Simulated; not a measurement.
# Relaxation around an N interstitial in GaN

An N interstitial in GaN, a crystal with space group P6₃mc: charge state −3, in a supercell of 73 atoms. The atoms were relaxed with r²SCAN.

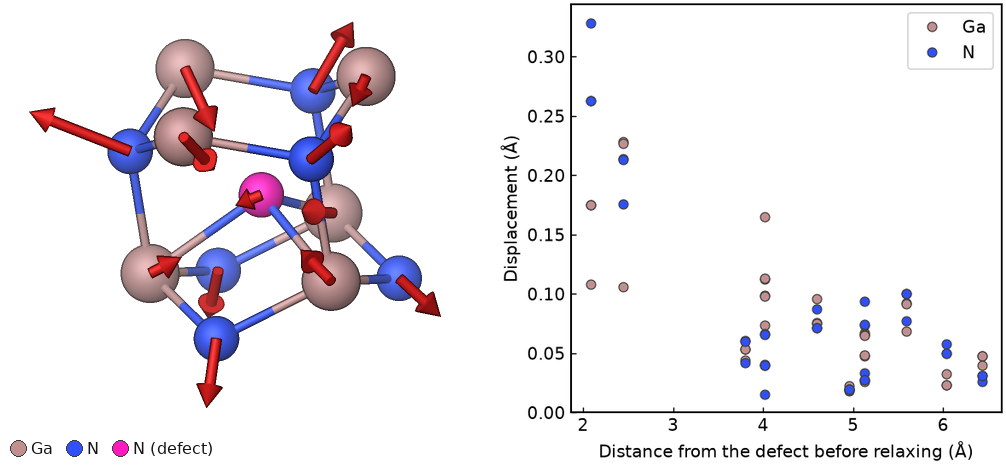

Left: the surroundings of the defect before relaxing, with arrows 5 times as long as the displacements. Right: how far each other atom moves.

The nearest neighbours of the N atom are three N and three Ga. Some of them move toward it and others away: N from 2.08 Å to 2.35–2.39 Å; Ga from 2.08 Å to 1.89–1.94 Å. Three Ga from farther out come as near as that, 2.20–2.42 Å away. The largest displacement of another atom is 0.33 Å; beyond 4.8 Å, half the shortest distance between a defect and its periodic image, no atom moves by more than 0.11 Å.

Measured cost: 11 s on 1 × NVIDIA GB200 (shared by up to 2 runs) with 32 threads of Arm Neoverse V2, shared host (relaxation of atoms, r2SCAN, Ga36N37, 73 atoms, charge -3, k-mesh 1×1×1, cutoff 500 eV).
